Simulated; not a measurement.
# Geometry relaxation of Al$_{35}$FeN$_{36}$ (part 1 of 4)

System: Al$_{35}$FeN$_{36}$ (defect cell, 72 atoms in the cell).
Method: DFT PBE, scalar-relativistic, plane waves, PAW, spin-polarised.

The structure derives from a Materials Project entry. It belongs to a series of runs on one base structure; here: Fe on a Al site (b), charge +0, atoms relaxed at the host's cell, started again with a moment of 1 μB.

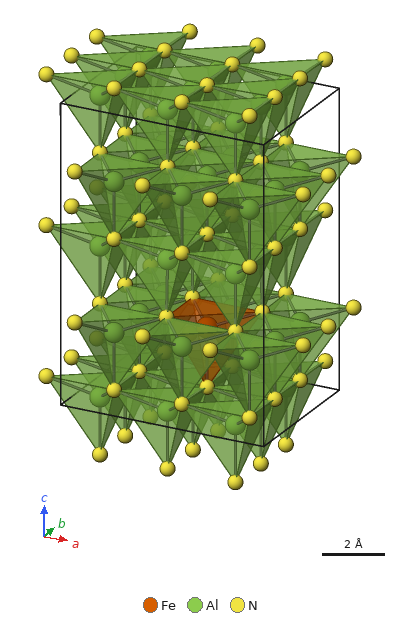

The input geometry (polyhedral view of the cell of the calculation, seen slightly off an axis; polyhedra are completed across the faces of the cell).

Results in brief

```tsv
quantity	value
outcome	converged
electrons treated	301
free energy	−37212.2430 eV
Fermi energy	8.465 eV
gap on the k-point mesh	1.32 eV
net moment of the cell	5.00 μB
integrated absolute moment	5.03 μB
final volume	766.45 Å³
largest force (length of the vector) at the end	0.008 eV/Å
hardware	8 threads of AMD EPYC (Zen 3), 189 GiB of memory available, shared host
wall time	4.7 min (CPU time 30 min)
peak memory	6.8 GiB
```

Semilocal DFT without U tends to delocalise the d electrons of such compounds and to underestimate the gap.

Input file
```yaml
crystal:
  lattice:
    - [4.6953126305, -8.1325200335, 0.0]
    - [-9.3906252611, 0.0, 0.0]
    - [0.0, 0.0, -10.0360866415]
  atoms:
    - { symbol: Fe, position: [0.5557429676, 0.4443058712, 0.2501718876], spin: 1.0 }
    - { symbol: Al, position: [0.555751188, 0.4442930682, 0.7514497962] }
    - { symbol: Al, position: [0.2214412362, 0.4438898665, 0.250138584] }
    - { symbol: Al, position: [0.2220004767, 0.4441438235, 0.7504019211] }
    - { symbol: Al, position: [0.8896429121, 0.4438836652, 0.2501182011] }
    - { symbol: Al, position: [0.8893603936, 0.4441534217, 0.7503970438] }
    - { symbol: Al, position: [0.5561547981, 0.1104070527, 0.2501143702] }
    - { symbol: Al, position: [0.5558792845, 0.1106772513, 0.7503969969] }
    - { symbol: Al, position: [0.2214290618, 0.1103848044, 0.2501184461] }
    - { symbol: Al, position: [0.2219840152, 0.1106710544, 0.7503991904] }
    - { symbol: Al, position: [0.8890600174, 0.1109621752, 0.250474283] }
    - { symbol: Al, position: [0.8890695377, 0.1109583889, 0.7503782176] }
    - { symbol: Al, position: [0.5561515987, 0.778617597, 0.2501283071] }
    - { symbol: Al, position: [0.5558952186, 0.7780503155, 0.7504025197] }
    - { symbol: Al, position: [0.2224179506, 0.7776224144, 0.2505718252] }
    - { symbol: Al, position: [0.2224159528, 0.7776229409, 0.7502219317] }
    - { symbol: Al, position: [0.8896339819, 0.7786096646, 0.2501094025] }
    - { symbol: Al, position: [0.8893520029, 0.7780513499, 0.7503955875] }
    - { symbol: Al, position: [0.4439479955, 0.5561115929, -0.0004927743] }
    - { symbol: Al, position: [0.444462404, 0.5556020345, 0.5018187103] }
    - { symbol: Al, position: [0.1113944911, 0.5555617609, 0.0003894013] }
    - { symbol: Al, position: [0.1112704157, 0.5553287508, 0.5001210416] }
    - { symbol: Al, position: [0.7793857527, 0.5561151737, -0.0004890516] }
    - { symbol: Al, position: [0.7783546045, 0.5556011108, 0.5018173822] }
    - { symbol: Al, position: [0.4439334669, 0.2206704276, -0.0004986001] }
    - { symbol: Al, position: [0.4444405725, 0.2216951223, 0.5018105984] }
    - { symbol: Al, position: [0.1112703756, 0.2220568034, 0.0003321881] }
    - { symbol: Al, position: [0.1112198627, 0.222036298, 0.5004910185] }
    - { symbol: Al, position: [0.7779846742, 0.2220720458, 0.0003366343] }
    - { symbol: Al, position: [0.7780059705, 0.2220536402, 0.5005043905] }
    - { symbol: Al, position: [0.4444760706, 0.8886496949, 0.0003933798] }
    - { symbol: Al, position: [0.4447176868, 0.8887818201, 0.500126978] }
    - { symbol: Al, position: [0.1113804131, 0.8886513131, 0.0003868357] }
    - { symbol: Al, position: [0.1112626601, 0.8887794263, 0.5001094134] }
    - { symbol: Al, position: [0.7779816558, 0.8887726635, 0.0003266731] }
    - { symbol: Al, position: [0.778004205, 0.8888269018, 0.500487611] }
    - { symbol: "N", position: [0.5557598932, 0.4442887167, 0.0532236044] }
    - { symbol: "N", position: [0.5557554434, 0.4442895854, 0.5603581263] }
    - { symbol: "N", position: [0.2223452341, 0.4442790275, 0.0595109219] }
    - { symbol: "N", position: [0.2219123504, 0.4439691912, 0.5599885822] }
    - { symbol: "N", position: [0.8891526818, 0.4442882083, 0.0595051497] }
    - { symbol: "N", position: [0.8892734979, 0.4439837275, 0.5599861086] }
    - { symbol: "N", position: [0.5557628005, 0.1109032901, 0.0594955548] }
    - { symbol: "N", position: [0.5560664296, 0.1107783155, 0.5599892526] }
    - { symbol: "N", position: [0.2223305179, 0.1108936733, 0.0594848517] }
    - { symbol: "N", position: [0.2219004734, 0.110768918, 0.5599821267] }
    - { symbol: "N", position: [0.8890768219, 0.1109676813, 0.0597202129] }
    - { symbol: "N", position: [0.8890738738, 0.1109755199, 0.5596659424] }
    - { symbol: "N", position: [0.5557627918, 0.7777044285, 0.059503163] }
    - { symbol: "N", position: [0.5560763448, 0.7781415317, 0.5599919186] }
    - { symbol: "N", position: [0.2224134861, 0.7776271541, 0.0597217281] }
    - { symbol: "N", position: [0.2224149795, 0.7776298695, 0.559412518] }
    - { symbol: "N", position: [0.8891395267, 0.777712323, 0.0594872188] }
    - { symbol: "N", position: [0.8892684622, 0.7781431998, 0.559985725] }
    - { symbol: "N", position: [0.4411512347, 0.5589161757, 0.3118330664] }
    - { symbol: "N", position: [0.4442479846, 0.5557985884, 0.8089654548] }
    - { symbol: "N", position: [0.1112075821, 0.5552238453, 0.3094781405] }
    - { symbol: "N", position: [0.1113662534, 0.5555155701, 0.8097624539] }
    - { symbol: "N", position: [0.784949925, 0.5589093653, 0.3118189528] }
    - { symbol: "N", position: [0.7787578843, 0.5558085795, 0.8089583706] }
    - { symbol: "N", position: [0.4411292923, 0.2150860728, 0.3118246918] }
    - { symbol: "N", position: [0.4442317821, 0.2212835609, 0.8089523081] }
    - { symbol: "N", position: [0.1111389575, 0.221984678, 0.3096570815] }
    - { symbol: "N", position: [0.1111908486, 0.2220113011, 0.8097603186] }
    - { symbol: "N", position: [0.7780346447, 0.2220027015, 0.3096581078] }
    - { symbol: "N", position: [0.7780132352, 0.2220238415, 0.8097643559] }
    - { symbol: "N", position: [0.4448164905, 0.8888426377, 0.3094767094] }
    - { symbol: "N", position: [0.444514761, 0.8886767616, 0.8097687504] }
    - { symbol: "N", position: [0.111201433, 0.8888181214, 0.3094629177] }
    - { symbol: "N", position: [0.1113582673, 0.888668383, 0.8097589827] }
    - { symbol: "N", position: [0.7780422736, 0.8888959479, 0.3096564724] }
    - { symbol: "N", position: [0.7780194378, 0.8888453404, 0.8097703823] }
  host:
    lattice:
      - [3.1302084204, 0.0, 0.0]
      - [-1.5651042102, 2.7108400112, 0.0]
      - [0.0, 0.0, 5.0180433208]
    atoms:
      - { symbol: Al, position: [0.6666666667, 0.3333333333, 0.4992342258] }
      - { symbol: Al, position: [0.3333333333, 0.6666666667, 0.9992342258] }
      - { symbol: "N", position: [0.6666666667, 0.3333333333, 0.8807657742] }
      - { symbol: "N", position: [0.3333333333, 0.6666666667, 0.3807657742] }
basis:
  ecutwfc: 420
  xc_grid: 2
kpoints:
  mp_grid: { grid: [2, 2, 2], shift: [0.0, 0.0, 0.0] }
hamiltonian:
  xc: pbe
scf:
  occupations: { method: gaussian, width: 0.01 }
output:
  forces: true
  stress: false
  eigenvalues: true
  populations: true
  charged_corrections:
    defect_position: [0.55555556, 0.44444444, 0.25038289]
    epsilon: [[8.2951, 0.0, 0.0], [0.0, 8.2951, 0.0], [0.0, 0.0, 9.8362]]
  write_density: true
  write_potential: true
  elf: true
  volumetric_format: npy
magnetization:
  spin_polarized: true
relax:
  adjacent_minimum: "off"
  f_tol: 0.025
  max_steps: 45
```

Launched with:
```bash
dft run input.yaml --threads 8 --pin off --max-ram 20480MiB --backend cpu --events-out ev --progress --plain --runs-dir out
```

The program's output
```
Engine: dft, x86_64-unknown-linux-gnu
Pseudopotentials: kind: paw
Pseudopotential: Fe, paw, valence charge 16, recommended cutoff 420 eV (normal), Fe.paw
Pseudopotential: Al, paw, valence charge 3, recommended cutoff 420 eV (normal), Al.paw
Pseudopotential: N, paw, valence charge 5, recommended cutoff 420 eV (normal), N.paw
Functional definition: PBE
  parameter kappa = 0.804
  parameter beta = 0.06672455060314922
  exchange = pbe_x(kappa = kappa, mu = beta*pi^2/3)
  correlation = pbe_c(beta = beta)
Crystal: 72 atoms, lattice volume = 766.450 Å³
Basis set: ecut = 420 eV, 14913 PW (Γ), exchange–correlation on 128×128×144 points (8 copies of the dense FFT grid, shifted against one another)
Bands: 223, of which v1, the nominal top of the filled ones, is band 151 counted from 1 (150 counted from 0)
Symmetry: 1 space group operations
Space group: P1 (ITA 1), of the structure as read, at distance tolerance 9.2e-5 Å
Magnetic group: BNS 1.1 (UNI 1), of the structure as read, at distance tolerance 9.2e-5 Å
k-points: 8
Non-local potential: Fe, projectors of the file, l = 0: 3, l = 1: 2, l = 2: 3, l = 3: 1
Non-local potential: Al, projectors of the file, l = 0: 2, l = 1: 2, l = 2: 1
Non-local potential: N, projectors of the file, l = 0: 2, l = 1: 2, l = 2: 1
PAW form: soft (Blöchl's): semilocal exchange-correlation on the pseudo side does not see the compensation charge
PAW one-centre angular grid: Fe, 590 points (default); XC on 64 Gauss nodes
PAW one-centre angular grid: Al, 110 points (default); XC on 64 Gauss nodes
PAW one-centre angular grid: N, 110 points (default); XC on 64 Gauss nodes
Initial density: superposition of atomic densities (chi_scale 0.1, normalization cell, long waves kept (reshape's long-wave potential 0.29 eV rms))
Starting moments: Σ|m| = 1 μB on 1 of 72 sites
Initial wavefunctions: pseudopotential atomic-orbital guess
Functional: x = pbe(κ = 0.804, μ = 0.2195149727645171), c = pbe(β = 0.06672455060314922)
SCF iter   1: F=—  HF=-37258.443660 eV  |F-HF|=—  |Δ(HF+E_count)|=         —  Δρ=6.95e-2 (↑6.95e-2 ↓6.84e-2)  dr2=1.76e2  dr2_m=1.92e-1  M=1.137 μB ∫|m|=1.280 μB  β_m=0.30  ethr=3.10e-3  ⟨swp⟩=6.1  Hψ=14676  notcnv=0  defer=376
Mixer restart at iter 1: flushing history
preconditioner: auto → Kerker (q_TF=auto, 2.335 Å⁻¹)  [metal: Δε(μ)=0.010 eV  Ē_g=13.715 eV  σ=0.010 eV  W_gap=0.43  n_scr=162 (ndim 8)  ℏωp=23.0 eV  f_vac=0.000  D(μ)=58.68/eV (n_scr^D=646)]
spin=Collinear: Kerker preconditioning applied to the charge; magnetization (m = ρ↑ − ρ↓) channel mixes plain (no charge-response kernel on spin).
SCF iter   2: F=—  HF=-37225.901989 eV  |F-HF|=—  |Δ(HF+E_count)|=    3.25e1  Δρ=3.81e-2 (↑3.81e-2 ↓3.80e-2)  dr2=5.79e1  dr2_m=8.28e-2  M=1.169 μB ∫|m|=1.290 μB  β_m=0.47  ethr=3.10e-3  ⟨swp⟩=3.0  Hψ=6665  notcnv=0  defer=1051
SCF iter   3: F=—  HF=-37211.485818 eV  |F-HF|=—  |Δ(HF+E_count)|=    1.44e1  Δρ=1.52e-2 (↑1.47e-2 ↓1.52e-2)  dr2=6.38e0  dr2_m=9.47e-3  M=1.000 μB ∫|m|=1.244 μB  β_m=0.65  ethr=3.10e-3  ⟨swp⟩=2.6  Hψ=6129  notcnv=0  defer=1060
SCF iter   4: F=—  HF=-37211.165941 eV  |F-HF|=—  |Δ(HF+E_count)|=   3.20e-1  Δρ=1.26e-2 (↑1.26e-2 ↓1.00e-2)  dr2=2.90e0  dr2_m=1.61e-2  M=1.000 μB ∫|m|=1.197 μB  β_m=0.55  ethr=2.12e-3  ⟨swp⟩=3.0  Hψ=6538  notcnv=0  defer=1075
SCF iter   5: F=—  HF=-37210.860476 eV  |F-HF|=—  |Δ(HF+E_count)|=   3.05e-1  Δρ=2.47e-3 (↑2.47e-3 ↓2.22e-3)  dr2=3.66e-1  dr2_m=1.20e-3  M=1.000 μB ∫|m|=1.213 μB  β_m=0.77  ethr=9.65e-4  ⟨swp⟩=3.0  Hψ=6638  notcnv=0  defer=1075
SCF iter   6: F=—  HF=-37210.920092 eV  |F-HF|=—  |Δ(HF+E_count)|=   5.96e-2  Δρ=1.38e-3 (↑1.38e-3 ↓1.07e-3)  dr2=1.15e-1  dr2_m=1.71e-3  M=1.000 μB ∫|m|=1.212 μB  β_m=0.88  ethr=1.22e-4  ⟨swp⟩=2.2  Hψ=4455  notcnv=0  defer=1075
SCF iter   7: F=—  HF=-37213.556862 eV  |F-HF|=—  |Δ(HF+E_count)|=         —  Δρ=4.20e-2 (↑4.10e-2 ↓4.20e-2)  dr2=5.36e-1  dr2_m=1.13e1  M=5.000 μB ∫|m|=5.003 μB  β_m=1.00  ethr=3.81e-5  ⟨swp⟩=3.4  Hψ=6106  notcnv=0  defer=1078  κ⁻¹=4.4e-5(r=5)
SCF iter   8: F=—  HF=-37212.911193 eV  |F-HF|=—  |Δ(HF+E_count)|=   6.46e-1  Δρ=1.80e-2 (↑1.80e-2 ↓8.42e-3)  dr2=2.11e0  dr2_m=6.73e-1  M=5.000 μB ∫|m|=5.015 μB  β_m=0.88  ethr=1.66e-5  ⟨swp⟩=5.6  Hψ=10039  notcnv=0  defer=1087
SCF iter   9: F=—  HF=-37212.302034 eV  |F-HF|=—  |Δ(HF+E_count)|=   6.09e-1  Δρ=6.53e-3 (↑4.07e-3 ↓6.53e-3)  dr2=4.29e-1  dr2_m=1.37e-1  M=5.000 μB ∫|m|=5.027 μB  β_m=0.88  ethr=1.66e-5  ⟨swp⟩=4.9  Hψ=9070  notcnv=0  defer=1085
SCF iter  10: F=—  HF=-37212.264219 eV  |F-HF|=—  |Δ(HF+E_count)|=   3.78e-2  Δρ=3.18e-3 (↑1.58e-3 ↓3.18e-3)  dr2=2.00e-1  dr2_m=1.27e-2  M=5.000 μB ∫|m|=5.030 μB  β_m=0.94  ethr=1.66e-5  ⟨swp⟩=4.1  Hψ=6737  notcnv=0  defer=1079
SCF iter  11: F=—  HF=-37212.253826 eV  |F-HF|=—  |Δ(HF+E_count)|=         —  Δρ=1.49e-3 (↑1.49e-3 ↓5.00e-4)  dr2=4.53e-2  dr2_m=2.48e-3  M=5.000 μB ∫|m|=5.029 μB  β_m=0.94  ethr=1.66e-5  ⟨swp⟩=3.4  Hψ=6052  notcnv=0  defer=1084
SCF iter  12: F=—  HF=-37212.248407 eV  |F-HF|=—  |Δ(HF+E_count)|=   5.42e-3  Δρ=5.44e-4 (↑5.44e-4 ↓2.65e-4)  dr2=1.10e-2  dr2_m=2.97e-4  M=5.000 μB ∫|m|=5.029 μB  β_m=0.97  ethr=1.51e-5  ⟨swp⟩=2.8  Hψ=4275  notcnv=0  defer=1077
SCF iter  13: F=—  HF=-37212.243309 eV  |F-HF|=—  |Δ(HF+E_count)|=   5.10e-3  Δρ=2.21e-4 (↑2.21e-4 ↓1.91e-4)  dr2=2.04e-3  dr2_m=3.34e-5  M=5.000 μB ∫|m|=5.029 μB  β_m=0.88  ethr=3.65e-6  ⟨swp⟩=2.9  Hψ=4655  notcnv=0  defer=1080
SCF iter  14: F=—  HF=-37212.243026 eV  |F-HF|=—  |Δ(HF+E_count)|=   2.83e-4  Δρ=7.16e-5 (↑7.16e-5 ↓6.78e-5)  dr2=3.50e-4  dr2_m=1.05e-5  M=5.000 μB ∫|m|=5.030 μB  β_m=0.89  ethr=6.77e-7  ⟨swp⟩=2.2  Hψ=5109  notcnv=0  defer=1075
SCF iter  15: F=—  HF=-37212.242993 eV  |F-HF|=—  |Δ(HF+E_count)|=   3.30e-5  Δρ=4.26e-5 (↑2.97e-5 ↓4.26e-5)  dr2=1.09e-4  dr2_m=3.59e-6  M=5.000 μB ∫|m|=5.030 μB  β_m=0.95  ethr=1.16e-7  ⟨swp⟩=2.8  Hψ=5670  notcnv=0  defer=1075
SCF iter  16: F=—  HF=-37212.242975 eV  |F-HF|=—  |Δ(HF+E_count)|=   1.78e-5  Δρ=2.53e-5 (↑2.53e-5 ↓1.80e-5)  dr2=3.88e-5  dr2_m=2.30e-7  M=5.000 μB ∫|m|=5.030 μB  β_m=0.92  ethr=3.64e-8  ⟨swp⟩=2.0  Hψ=6024  notcnv=0  defer=1075
SCF iter  17: F=—  HF=-37212.242970 eV  |F-HF|=—  |Δ(HF+E_count)|=   5.05e-6  Δρ=9.46e-6 (↑9.14e-6 ↓9.46e-6)  dr2=1.25e-5  dr2_m=2.59e-7  M=5.000 μB ∫|m|=5.030 μB  β_m=0.96  ethr=1.29e-8  ⟨swp⟩=2.0  Hψ=5832  notcnv=0  defer=1075
SCF iter  18: F=-37212.242963 eV  HF=-37212.242969 eV  |F-HF|=5.80e-6  |Δ(HF+E_count)|=   1.26e-6  Δρ=9.88e-6 (↑7.84e-6 ↓9.88e-6)  dr2=6.24e-6  dr2_m=1.88e-8  M=5.000 μB ∫|m|=5.030 μB  ethr=4.14e-9  ⟨swp⟩=18.0  Hψ=32898  notcnv=0
SCF 1 converged in 18 iterations: F = -37212.242963 eV  dr2 = 6.24e-6
  greatest PAW one-centre occupation: 1.003 electrons in one spin orbital (limit 2), on the Fe atom at site 0 (counted from 0), in its partial waves of l = 1
relax step   1: F+E_penalty+E_count = -37212.24296298 eV  Δ(F+E_penalty+E_count) = +0.000e0 eV  max|allowed force component| = 6.909e-3 eV/Å  Δτ_max = 0.0000 Å  (18 SCF iters, dr2 threshold 1.56e-5 eV, accepted)
Initial density: handed on by an earlier stage of this run
Starting moments: Σ|m| = 1 μB on 1 of 72 sites; this step starts from the density that it was given
Initial wavefunctions: those handed on with the density
iter 1 solved again at ethr=1.69e-9 eV; its pass at ethr=3.10e-3 eV (dr2=5.09e-6 eV) is discarded
SCF iter   1: F=—  HF=-37212.242969 eV  |F-HF|=—  |Δ(HF+E_count)|=         —  Δρ=7.54e-6 (↑7.54e-6 ↓6.64e-6)  dr2=5.09e-6  dr2_m=5.12e-9  M=5.000 μB ∫|m|=5.030 μB  β_m=0.65  ethr=1.69e-9  ⟨swp⟩=1.0  Hψ=8352  notcnv=0
preconditioner: auto → Resta (q_TF=auto, 2.335 Å⁻¹)  ε∞=4.2  [insulator: Δε(μ)=1.316 eV  Ē_g=12.746 eV  σ=0.010 eV  W_gap=1.00  n_scr=162 (ndim 8)  ℏωp=23.0 eV  f_vac=0.000  D(μ)=0.00/eV (n_scr^D=0)  ε∞_Penn≈4.2]
spin=Collinear: Resta preconditioning applied to the charge; magnetization (m = ρ↑ − ρ↓) channel mixes plain (no charge-response kernel on spin).
SCF iter   2: F=—  HF=-37212.242968 eV  |F-HF|=—  |Δ(HF+E_count)|=   1.18e-6  Δρ=6.04e-6 (↑6.04e-6 ↓4.44e-6)  dr2=1.03e-6  dr2_m=8.78e-9  M=5.000 μB ∫|m|=5.030 μB  β_m=0.48  ethr=1.69e-9  ⟨swp⟩=2.0  Hψ=5954  notcnv=0
SCF iter   3: F=—  HF=-37212.242967 eV  |F-HF|=—  |Δ(HF+E_count)|=   1.01e-7  Δρ=2.09e-6 (↑1.94e-6 ↓2.09e-6)  dr2=3.14e-7  dr2_m=3.24e-9  M=5.000 μB ∫|m|=5.030 μB  β_m=0.59  ethr=3.43e-10  ⟨swp⟩=2.0  Hψ=5812  notcnv=0
SCF iter   4: F=—  HF=-37212.242967 eV  |F-HF|=—  |Δ(HF+E_count)|=   1.37e-8  Δρ=1.53e-6 (↑7.81e-7 ↓1.53e-6)  dr2=3.84e-8  dr2_m=3.94e-9  M=5.000 μB ∫|m|=5.030 μB  β_m=0.79  ethr=1.04e-10  ⟨swp⟩=2.9  Hψ=6024  notcnv=0
SCF iter   5: F=-37212.242967 eV  HF=-37212.242967 eV  |F-HF|=9.34e-9  |Δ(HF+E_count)|=   2.20e-8  Δρ=8.96e-7 (↑7.85e-7 ↓8.96e-7)  dr2=1.17e-8  dr2_m=3.00e-9  M=5.000 μB ∫|m|=5.030 μB  ethr=1.27e-11  ⟨swp⟩=6.5  Hψ=20005  notcnv=0
SCF 2 converged in 5 iterations: F = -37212.242967 eV  dr2 = 1.17e-8
relax step   2: F+E_penalty+E_count = -37212.24296743 eV  Δ(F+E_penalty+E_count) = -4.449e-6 eV  max|allowed force component| = 7.109e-3 eV/Å  Δτ_max = 0.0000 Å  (5 SCF iters, accepted)
```
